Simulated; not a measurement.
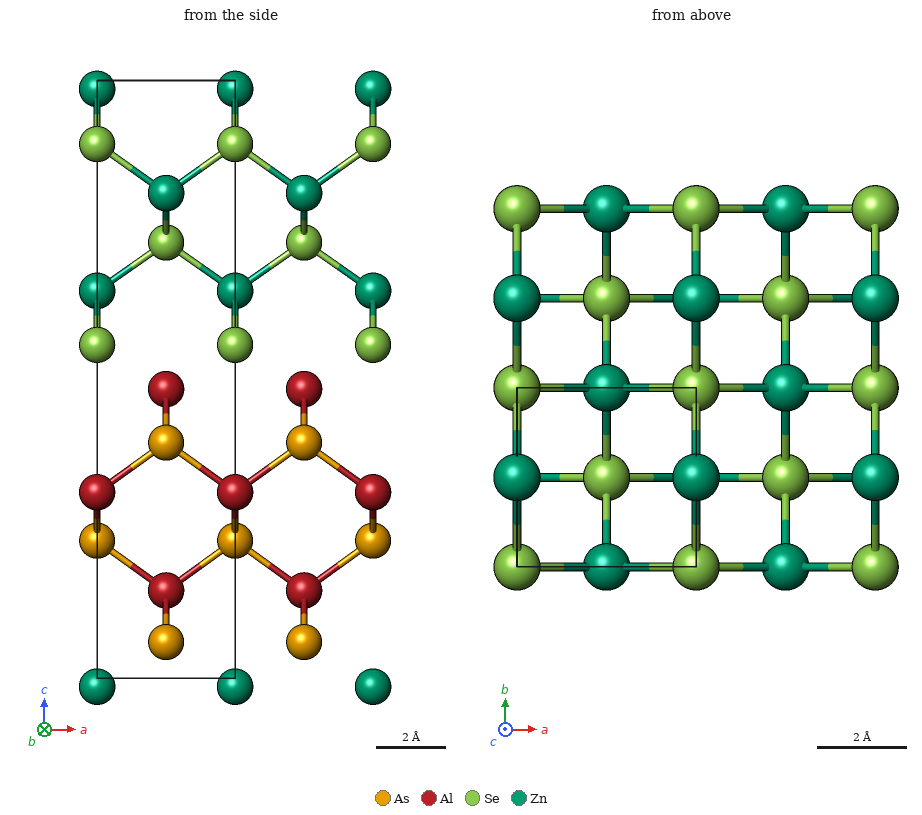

A ball-and-stick picture of a periodic stack of two materials, seen from the side and from above; the box is the simulation cell in a reduced setting, and 2×2 cells are drawn in the plane (a layer on the cell's face shows at both ends).

Identify both sides of the interface and their planes.

Answer. AlAs (1 0 0) (F-43m, 6 atoms) and ZnSe (1 0 0) (F-43m, 6 atoms).

Give the in-plane cell and the period of the stack.

Answer. The in-plane vectors are 4.05 and 4.05 Å long, those of AlAs, to which ZnSe is strained; the stack repeats after 17.5 Å.

The atoms and the stacking vector were relaxed with DFT PBE, scalar-relativistic, plane waves, PAW, the in-plane cell held. The two parents, named as they started, are listed structures, not always the stable forms, and thin layers can change their stacking on relaxation.

Time and hardware: the PBE cell relaxation behind this (12 atoms in its input) took 4.5 min of wall time on 4 threads of Arm Neoverse V2, with a peak memory of 1.2 GiB. The host was shared, and the program was a development build.
